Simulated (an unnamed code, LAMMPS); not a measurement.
# Settings and their price: ionic liquid BMIM+ Cl- with water at 300 K (235 atoms)

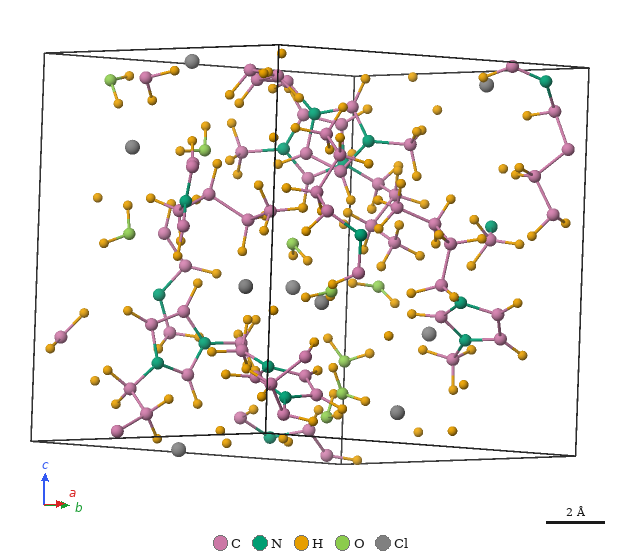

The cell (carbon pink, nitrogen teal, hydrogen orange, oxygen green, chlorine grey). Bonds to atoms that aren't drawn are left out. Some periodic images of atoms are drawn too.

Density of this cell: 1.06 g/cm³. The cell holds 235 atoms: 64 C, 16 N, 138 H, 9 O and 8 Cl. Cell: a = 13.477 Å, b = 13.477 Å, c = 13.477 Å, α = 90.0°, β = 90.0°, γ = 90.0°. 8 BMIM+, 8 Cl-, 9 H2O placed at random, at 1.06 g/cm³; overlaps pushed apart, then 10 ps at 700 K with Joung-Cheatham ions (J. Phys. Chem. B 112, 9020 (2008)); MMFF94 bonds, angles, torsions, charges and radii (Halgren, J. Comput. Chem. 17, 490 (1996)) in harmonic and 12-6 forms; SPC/E water (Berendsen, Grigera and Straatsma, J. Phys. Chem. 91, 6269 (1987)); charges of ions scaled by 0.8. Snapshot after 30 ps at 300 K and fixed volume.

Geometry: as built.

Reference run: Kohn-Sham DFT, PBE+D3(BJ), PAW (set soft_2), plane waves (unnamed code), cutoff 420 eV, Γ point, fixed occupations.

| Quantity | Value |
| --- | --- |
| r.m.s. force component | 0.8951 eV/Å |
| pressure | 1.666 GPa |
| gap (highest filled to lowest empty level) | 2.072 eV |
| SCF cycles | 10 |
| time | 54 s on 4 threads of Arm Neoverse V2, shared host |

Variants, in no order:
A. rPW86 exchange with PBE correlation+rVV10
B. k-mesh 2×2×2
C. support functions low
D. charge -1 (smearing 0.025 eV, spin polarised)

Q: Order the variants from the smallest to the largest r.m.s. change of the forces.

B, C, A, D.

```
                                         variant  Δ force, r.m.s. (meV/Å)  share of r.m.s. force (%)
                                 B. k-mesh 2×2×2                     0.51                      0.057
                        C. support functions low                     6.95                      0.777
    A. rPW86 exchange with PBE correlation+rVV10                     62.2                       6.95
D. charge -1 (smearing 0.025 eV, spin polarised)                      106                       11.8
```

[Logs are printed without paths, hosts, clocks, repeated set-up lines and the standing remarks that a program may print on its own settings, such as how far it seeks lower states.]

[Hosts, paths, dates, database ids (printed as entryN), source tags and the programs' standing remarks are cut or masked in the printed files.]

[The MMFF94 radii named for the starting cell were scaled by 0.96; in molecules described by MMFF94, hydrogen bound to N, O or S took a small fixed 12-6 site in their place.]
